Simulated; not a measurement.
# CeN (Fm-3m): from the cell to its phonons

The cell of CeN (Fm-3m) is at rest. What are its phonons? After the zone centre comes a 4×4×4 q mesh on a 16×16×16 k mesh.

Main program and level: unnamed code; DFT PBEsol+U, scalar-relativistic, plane waves, PAW.

The database entry behind the starting cell differs from later determinations by our own check (0.1 to 0.3 % short, probably kX units), so it need not match the best structure at ambient conditions.

In doubt: a part-filled 4f shell, where there is one, can sit in one of many states, so energies may not be the lowest and differences between runs may mislead; derivatives with an open 4f shell can jump between states, which bears on forces and vibrations.

## Step 1: Starting point

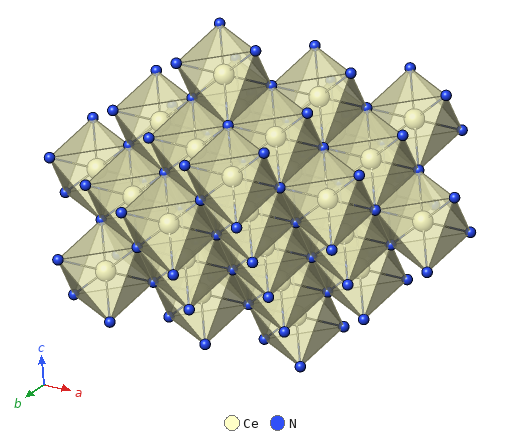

The starting structure, seen from a free direction (cerium light yellow, nitrogen blue). 2×2×1 cells are drawn. This picture shows the conventional cell, with its axes. Some periodic images of atoms are drawn too.

## Step 2: Zone-centre response

The cell comes from relaxations at this level that are not shown. The zone centre comes first: it holds the modes that light can see, as far as symmetry allows. No field response is asked, since the mesh shows no gap.

File input.yaml:

```yaml
crystal:
  lattice:
    - [0.0, 2.5914317827, 2.5914317827]
    - [2.5914317827, 0.0, 2.5914317827]
    - [2.5914317827, 2.5914317827, 0.0]
  atoms:
    - { symbol: Ce, position: [0.0, 0.0, 0.0], spin: 1.02 }
    - { symbol: "N", position: [0.5, 0.5, 0.5] }
kpoints:
  mp_grid: { grid: [16, 16, 16] }
hamiltonian:
  xc: pbesol
  hubbard: { sites: [{ species: Ce, l: f, u_eff: 5.0 }] }
scf:
  occupations: { method: gaussian, width: 0.15 }
  convergence: { dr2_threshold: 1.0e-10 }
output:
  eigenvalues: true
  populations: true
magnetization:
  spin_polarized: true
phonons:
  method: dfpt
```

Run with:

```
$ dft run input.yaml --threads 4 --pin off --max-ram 14336MiB --backend cpu --events-out ev --progress --plain --runs-dir out
```

Numbers of over 12 decimals in the logs are rounded to 6 here.

The program printed:

```text
Ce: projections on atomic orbitals take those of the free atom [Kr 4d10] 4f1 5s2 5p6 5d1 6s2, of charge +0.00 (hamiltonian.pseudopotentials.projection_atoms); the dataset's partial waves leave at most 1.4e-5 of an orbital's norm unspanned inside its sphere
N: projections on atomic orbitals take those of the free atom [He] 2s2 2p3, of charge +0.00 (hamiltonian.pseudopotentials.projection_atoms); the dataset's partial waves leave at most 9.3e-9 of an orbital's norm unspanned inside its sphere
band count auto-derived: 19, from the close of a first SCF at 14 (N_el = 17.0; filled up to band 9; 14 by the electrons, moments and atoms)
Engine: dft, aarch64-unknown-linux-gnu
Pseudopotentials: kind: paw
Pseudopotential: Ce, paw, valence charge 12, recommended cutoff 420 eV (normal), Ce.paw
Pseudopotential: N, paw, valence charge 5, recommended cutoff 420 eV (normal), N.paw
Functional definition: PBEsol
  exchange = pbesol_x
  correlation = pbesol_c
Crystal: 2 atoms, lattice volume = 34.806 Å³
Basis set: ecut = 420 eV, 701 PW (Γ), exchange–correlation on 50×50×50 points (8 copies of the dense FFT grid, shifted against one another)
Bands: 22, of which v1, the nominal top of the filled ones, is band 9 counted from 1 (8 counted from 0)
Symmetry: 48 space group operations
Space group: Fm-3m (ITA 225), of the structure as read, at distance tolerance 3.3e-5 Å
Magnetic group: BNS 225.116 (UNI 1618), of the structure as read, at distance tolerance 3.3e-5 Å
k-points: 145 of 4096
Non-local potential: Ce, projectors of the file, l = 0: 3, l = 1: 2, l = 2: 2, l = 3: 3
Non-local potential: N, projectors of the file, l = 0: 2, l = 1: 2, l = 2: 1
PAW form: soft (Blöchl's): semilocal exchange-correlation on the pseudo side does not see the compensation charge
PAW frozen core: Ce, regenerated for the run's functional, and the local potential with it (the file was generated under x = pbe(κ = 0.804, μ = 0.219515), c = pbe(β = 0.066725))
PAW frozen core: N, regenerated for the run's functional, and the local potential with it (the file was generated under x = pbe(κ = 0.804, μ = 0.219515), c = pbe(β = 0.066725))
PAW one-centre angular grid: Ce, 590 points (default); XC on 64 Gauss nodes
PAW one-centre angular grid: N, 110 points (default); XC on 64 Gauss nodes
Initial density: superposition of atomic densities (chi_scale 0.1, normalization cell, long waves kept (reshape's long-wave potential 0.00 eV rms))
Initial wavefunctions: pseudopotential atomic-orbital guess
Functional: x = pbesol(κ = 0.804, μ = 0.123457), c = pbesol(β = 0.046)
Initial density: handed on by an earlier stage of this run
SCF 1 converged in 9 iterations: F = -6865.084144 eV  dr2 = 2.14e-12
  greatest PAW one-centre occupation: 0.982 electrons in one spin orbital (limit 2), on the Ce atom at site 0 (counted from 0), in its partial waves of l = 0
Bands: 19, of which v1, the nominal top of the filled ones, is band 9 counted from 1 (8 counted from 0)
k-points: 349 of 4096 (irreducible under 8 space group operations, time reversal used)
Initial density: read from a saved state, or passed on in memory by an earlier SCF of this step, an earlier step, the calling program or the single point that the run made first
Stability of the state it starts from, as read at its close in the collinear treatment: not read negative (Ritz values of 1 − χ₀K, real part plus size of imaginary part, from 0.52 to 0.87, by its mixing steps under the symmetry group of the SCF that read it); nothing settles its magnetic order
Starting moments: Σ|m| = 1.02 μB on 1 of 2 sites; this step starts from the density that it was given
iter 1 solved again at ethr=9.42e-9 eV; its pass at ethr=3.10e-3 eV (dr2=1.60e-6 eV) is discarded
SCF iter   1: F=—  HF=-6865.084144 eV  |F-HF|=—  |Δ(HF+E_count)|=         —  Δρ=3.87e-7 (↑2.18e-7 ↓3.87e-7)  dr2=2.96e-11  dr2_m=2.15e-11  M=1.003 μB ∫|m|=1.099 μB  β_m=0.30  ethr=9.42e-9  ⟨swp⟩=3.9  Hψ=106815  notcnv=0
eigensolver tolerance schedule: the retry pair's looser diagonalisation over-reported the residual by 54076.74 of it (diagonalisation noise at 0.20 of the residual, at the tolerance the schedule requests for it); recorded, not acted on — ethr = c·dr2/N_el stays at c = 1.0e-1
preconditioner: auto → none  [metal: Δε(μ)=0.143 eV  Ē_g=13.628 eV  σ=0.150 eV  W_gap=0.47  n_scr=8 (ndim 8)  ℏωp=24.4 eV  f_vac=0.004  D(μ)=0.11/eV (n_scr^D=0)]
SCF iter   2: F=-6865.084144 eV  HF=-6865.084144 eV  |F-HF|=1.64e-11  |Δ(HF+E_count)|=  9.67e-10  Δρ=3.17e-7 (↑3.17e-7 ↓9.51e-8)  dr2=4.55e-11  dr2_m=1.03e-11  M=1.003 μB ∫|m|=1.099 μB  ethr=1.00e-12  ⟨swp⟩=9.4  Hψ=61740  notcnv=0
SCF 2 converged in 2 iterations: F = -6865.084144 eV  dr2 = 4.55e-11
DFPT response loops at Γ: preconditioner auto → Kerker (q_TF=auto, 2.421 Å⁻¹) (partly filled bands, converged f_vac=0.004); β = 1.00, the filter's whole step (`scf.mixing.beta` (0.30) is not read by the response loops under this deck's `scf.mixing.preconditioner`; to damp them name `kerker` or `kerker_dos`, under which they read `scf.mixing.beta`, and type it under 1.00, their step now; both keys bind the ground state too); Broyden in place of MSR1
SCF converged after 2 iterations
Magnetization: 1.0027 μB (9.0014 up, 7.9986 down)
Absolute magnetization: 1.0819 μB (∫|ρ↑−ρ↓|, with the PAW one-centre terms)
Spin contamination: 0.0034 ħ² per cell (⟨S²⟩ above its minimum at these occupations)
Per-site moments (μB) at R_I (Å): [(0.927979, 1.068966), (-0.033792, 1.068966)]
Free energy (F): -6865.084144 eV
Harris-Foulkes:  -6865.084144 eV  (|F-HF|=1.64e-11)
Internal energy: -6865.082931 eV  (E = F + TS)
E sigma→0 (E₀):  -6865.083537 eV
Entropy (-TS):   -0.001214 eV (-0.607 meV/atom)
Fermi energy:    12.864573 eV
--- Per-component energies (eV) ---
  E_band       = 25.911873
  E_kinetic    = 499.224559
  E_local      = -471.549216  (includes V_loc(G=0)·N_el)
  E_nonlocal   = 7.153094
  E_hartree    = 150.470362
  E_xc         = -281.524054
  E_vxc        = -323.443935  (∫ρ·V_xc dr)
  E_hubbard    = 0.393096  (on-site DFT+U / exact-exchange correction)
  E_vhub       = -1.964756  (the Hubbard potential's part of the band-sum identity)
  E_paw        = -5511.469268  (= ΣΔE_a)
  E_vpaw       = 15.551390  (= ΣTr[D̂ρ^β])
  E_aug_tail   = 0.000085  (compensation charges beyond the density's cutoff)
  E_ewald      = -1258.035982
  E_core_change = 0.254394  (= ΣΔE_core)
  E_smearing   = -0.001214  (= −TS)
  E_closure    = 0.000000  (closes the sum)
  Σ components = -6865.084144   (vs F -6865.084144, Δ=0.00e0)
--- Band table (eV; the first three rows and the last of 698) ---
  k-point 0 ↑: bands = [... 5 lower, 11.8512, 12.5656, 12.5656, 12.5656, 15.4563, 15.4563, 15.4563, 16.6119, ... 6 higher]
  k-point 1 ↑: bands = [... 5 lower, 11.8549, 12.3765, 12.4509, 12.4509, 15.4929, 15.5360, 15.5360, 16.8215, ... 6 higher]
  k-point 2 ↑: bands = [... 5 lower, 11.7846, 12.0003, 12.1552, 12.1552, 15.5913, 15.7628, 15.7628, 17.3555, ... 6 higher]
  k-point 348 ↓: bands = [... 5 lower, 10.8735, 12.3460, 12.3460, 15.9756, 15.9756, 17.9049, 17.9049, 17.9996, ... 6 higher]
Occupation matrices written to <dir>
--- Phonons (Γ-DFPT): 2 representative perturbations + reference, on 349 of 4096 k-points (Σ response iterations 20) ---
  k mesh reduced under 8 symmetry operations, with k and −k counted as one. Each operation leaves every solved perturbation unchanged. A smaller set is not considered because the run has a Hubbard term
  ASR residual: 3.118e-4 → 0.000e0 eV/Å²; symmetrization residual: 5.353e-7 eV/Å²
  ASR residual per site (eV/Å²): 2.25e-5 3.12e-4
  Γ frequencies (cm⁻¹): -144.80 -144.80 -144.80 0.00 0.00 0.00
  non-analytic LO–TO correction: not included (Born effective charges unavailable; polar crystals: no LO–TO splitting at Γ)
--- Löwdin populations: 2 sites ---
  site symbol       q [e]    m [muB]
     0     Ce     11.3451     1.0400
     1      N      5.6229    -0.0391
  spilling = 0.001882 (of n_electrons = 17.000000)
```

Run time: 88 s. Hardware: 4 threads of Arm Neoverse V1, shared host; peak memory 1.2 GiB; 5.2 min of CPU time.

Numbers from this step:

* magnetization: 1.003 μB
* absolute magnetization: 1.082 μB
* site moments: 0.9280, -0.03379 μB
* volume per atom: 17.40 Å³
* gap on the k-mesh: 0 eV
* sum-rule residual before enforcement: 3.12e-4 eV/Å²
* point group: m-3m
* highest optical mode at the zone centre (no LO-TO term): -144.8 cm⁻¹
* lowest optical zone-centre mode: -144.8 cm⁻¹

Patterns of degenerate modes are one choice out of their space. Modes at Γ, with each element's share of the kinetic energy (negative means imaginary):

| mode | frequency (cm⁻¹) | symmetry | Ce % | N % |
| --- | --- | --- | --- | --- |
| 1 | -144.8 | T1u | 9 | 91 |
| 2 | -144.8 | T1u | 9 | 91 |
| 3 | -144.8 | T1u | 9 | 91 |
| 4 | 0.0 | acoustic | 91 | 9 |
| 5 | 0.0 | acoustic | 91 | 9 |
| 6 | 0.0 | acoustic | 91 | 9 |

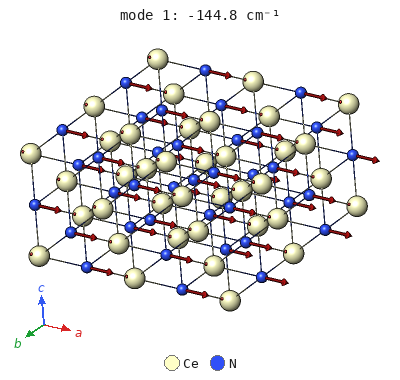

Displacement patterns of mode 1 at Γ; arrows are exaggerated. 2×2×1 conventional cells are drawn. Some periodic images of atoms are drawn too.

Before it was imposed, the acoustic sum rule was missed by 3.1e-4 eV/Å². Small misses are needed for a sound result but don't prove that mesh and cutoff are converged. The lowest optical mode is imaginary, 144.8i cm⁻¹, so the energy falls along it.

## Step 3: The dispersion

Stability and thermal properties need the whole zone. Linear response on a 4×4×4 q mesh gives force constants as far as a supercell of that size would.

Edit input.yaml of step 2 so:

```diff
@@ -23 +23,8 @@
   method: dfpt
+  qmesh: [4, 4, 4]
+  temperatures: { t_max: 1000, t_step: 50 }
+  qpath:
+    path:
+      - [[0.0, 0.0, 0.0], [0.5, 0.0, 0.5], [0.625, 0.25, 0.625]]
+      - [[0.375, 0.375, 0.75], [0.0, 0.0, 0.0], [0.5, 0.5, 0.5], [0.5, 0.25, 0.75], [0.5, 0.0, 0.5]]
+    npoints: 10
```

The program printed:

```text
[...]
Crystal: 2 atoms, lattice volume = 34.806 Å³
Basis set: ecut = 420 eV, 701 PW (Γ), exchange–correlation on 50×50×50 points (8 copies of the dense FFT grid, shifted against one another)
Bands: 22, of which v1, the nominal top of the filled ones, is band 9 counted from 1 (8 counted from 0)
Symmetry: 48 space group operations
[...]
k-points: 145 of 4096
[...]
SCF 1 converged in 9 iterations: F = -6865.084144 eV  dr2 = 2.14e-12
[...]
Bands: 19, of which v1, the nominal top of the filled ones, is band 9 counted from 1 (8 counted from 0)
k-points: 349 of 4096 (irreducible under 8 space group operations, time reversal used)
[...]
SCF iter   2: F=-6865.084144 eV  HF=-6865.084144 eV  |F-HF|=1.64e-11  |Δ(HF+E_count)|=  9.67e-10  Δρ=3.17e-7 (↑3.17e-7 ↓9.51e-8)  dr2=4.55e-11  dr2_m=1.03e-11  M=1.003 μB ∫|m|=1.099 μB  ethr=1.00e-12  ⟨swp⟩=9.4  Hψ=61740  notcnv=0
SCF 2 converged in 2 iterations: F = -6865.084144 eV  dr2 = 4.55e-11
Bands: 14, of which v1, the nominal top of the filled ones, is band 9 counted from 1 (8 counted from 0)
[...]
SCF iter   3: F=-6865.084144 eV  HF=-6865.084144 eV  |F-HF|=3.82e-11  |Δ(HF+E_count)|=  5.82e-11  Δρ=3.03e-7 (↑3.03e-7 ↓7.06e-8)  dr2=5.68e-11  dr2_m=6.12e-12  M=1.003 μB ∫|m|=1.099 μB  ethr=1.00e-12  ⟨swp⟩=1.0  Hψ=9972  notcnv=0
SCF 3, on 14 bands, converged in 3 iterations: F = -6865.084144 eV; the run's SCF on all bands comes behind
[...]
SCF iter   2: F=-6865.084144 eV  HF=-6865.084144 eV  |F-HF|=7.28e-12  |Δ(HF+E_count)|=   2.91e-8  Δρ=2.08e-7 (↑2.08e-7 ↓4.49e-8)  dr2=1.73e-11  dr2_m=4.08e-12  M=1.003 μB ∫|m|=1.099 μB  ethr=1.00e-12  ⟨swp⟩=6.1  Hψ=17980  notcnv=0
SCF 4 converged in 2 iterations: F = -6865.084144 eV  dr2 = 1.73e-11
phonons: the bands overlap, so this run is a metal and interpolates without the dipole-dipole term. If the crystal is really an insulator or semiconductor, its LO-TO splitting is missing
[...]
NSCF: frozen V_eff on 145 k-points
[...]
DFPT response loops at q = (0, 0, 0.25) (fractional): preconditioner auto → Kerker (q_TF=auto, 2.421 Å⁻¹) (partly filled bands, converged f_vac=0.004); β = 1.00, the filter's whole step (`scf.mixing.beta` (0.30) is not read by the response loops under this deck's `scf.mixing.preconditioner`; to damp them name `kerker` or `kerker_dos`, under which they read `scf.mixing.beta`, and type it under 1.00, their step now; both keys bind the ground state too); Anderson in place of MSR1
[...]
SCF converged after 2 iterations
Magnetization: 1.0027 μB (9.0014 up, 7.9986 down)
Absolute magnetization: 1.0819 μB (∫|ρ↑−ρ↓|, with the PAW one-centre terms)
[...]
Per-site moments (μB) at R_I (Å): [(0.927979, 1.068966), (-0.033792, 1.068966)]
Free energy (F): -6865.084144 eV
[...]
Internal energy: -6865.082931 eV  (E = F + TS)
E sigma→0 (E₀):  -6865.083537 eV
Entropy (-TS):   -0.001214 eV (-0.607 meV/atom)
Fermi energy:    12.864573 eV
[...]
--- Band table (eV; the first three rows and the last of 698) ---
  k-point 0 ↑: bands = [... 5 lower, 11.8512, 12.5656, 12.5656, 12.5656, 15.4563, 15.4563, 15.4563, 16.6119, ... 6 higher]
  k-point 1 ↑: bands = [... 5 lower, 11.8549, 12.3765, 12.4509, 12.4509, 15.4929, 15.5360, 15.5360, 16.8215, ... 6 higher]
  k-point 2 ↑: bands = [... 5 lower, 11.7846, 12.0003, 12.1552, 12.1552, 15.5913, 15.7628, 15.7628, 17.3555, ... 6 higher]
  k-point 348 ↓: bands = [... 5 lower, 10.8735, 12.3460, 12.3460, 15.9756, 15.9756, 17.9049, 17.9049, 17.9996, ... 6 higher]
Occupation matrices written to <dir>
[...]
ASR residual: 3.118e-4 → 0.000e0 eV/Å²; symmetrization residual: 5.353e-7 eV/Å²
  ASR residual per site (eV/Å²): 2.25e-5 3.12e-4
  Γ frequencies (cm⁻¹): -144.80 -144.80 -144.80 0.00 0.00 0.00
--- Phonons (arbitrary-q DFPT): 8 irreducible q on the 4×4×4 mesh ---
  q = [0.0000, 0.0000, 0.0000] (star 1, of the zone-centre solve; hermiticity 1.09e-6, symmetrization 6.01e-13): -144.80 -144.80 -144.80 -0.00 0.00 0.00
  q = [0.0000, 0.0000, 0.2500] (star 8, 2 solved perturbations in 2176 linear systems a pass and spin channel, the states on 816 of 4096 k-point pairs; hermiticity 2.13e-10, symmetrization 3.14e-13): 66.39 66.39 146.93 219.54 219.54 444.03
[...]
sum rule: each row above includes the acoustic sum rule's correction from the zone centre's row sums; it moved no ω² by more than (2.46 cm⁻¹)²
  mesh force constants: q→R imaginary residual 1.91e-18; ASR residual 3.118e-4 → 0.000e0 eV/Å²; symmetrization residual 1.066e-14 eV/Å²
  interpolated dispersion: 62 rows × 6 modes
  density of states and harmonic sums: on the 24×24×24 q-mesh, interpolated from the force constants of a 4×4×4 supercell (no non-analytic term)
  largest difference from the sums on the solved wave vectors: F 1.47e-2 eV, S 2.05e-5 and C_V 5.90e-6 eV/K
  zero-point energy: 0.076585 eV/cell   skipped modes (ω ≤ 0): 31, of them read as no rigid motion or as one in doubt: 28 (2.640e-2 modes/cell left out, lowest -144.80 cm⁻¹)   left out of the sums: 4.44e-3 of the cell's modes: C_V's classical limit lies that fraction below 3 k_B per atom; for a crystal, a wire or a layer, F and S can be off by more, and a phonons.interpolated_qmesh denser along its periods is the remedy for the sampling
--- Löwdin populations: 2 sites ---
  site symbol       q [e]    m [muB]
     0     Ce     11.3451     1.0400
     1      N      5.6229    -0.0391
  spilling = 0.001882 (of n_electrons = 17.000000)
```

The job ended after 27 min (4 threads; peak memory 10 GiB; 1.5 h of CPU time).

Reading the cycles: dr2 is the Hartree energy of the density residual (eV), the measure of convergence; HF is the Harris–Foulkes estimate of the energy, which meets the free energy F at convergence.

Numbers from this step:

```yaml
lowest_frequency_on_the_path: -144.8 cm⁻¹
highest_frequency_on_the_path_or_at_a_solved_wavevector: 485.5 cm⁻¹
lowest_mode_on_the_q_mesh_acoustic_modes_at_gamma_apart: -144.8 cm⁻¹
```

(Continued in part 2 of 2.)

[Logs are printed without paths, hosts, clocks, repeated set-up lines and the standing remarks that a program may print on its own settings, such as how far it seeks lower states.]

[Hosts, paths, dates, database ids (printed as entryN), source tags and the programs' standing remarks are cut or masked in the printed files.]
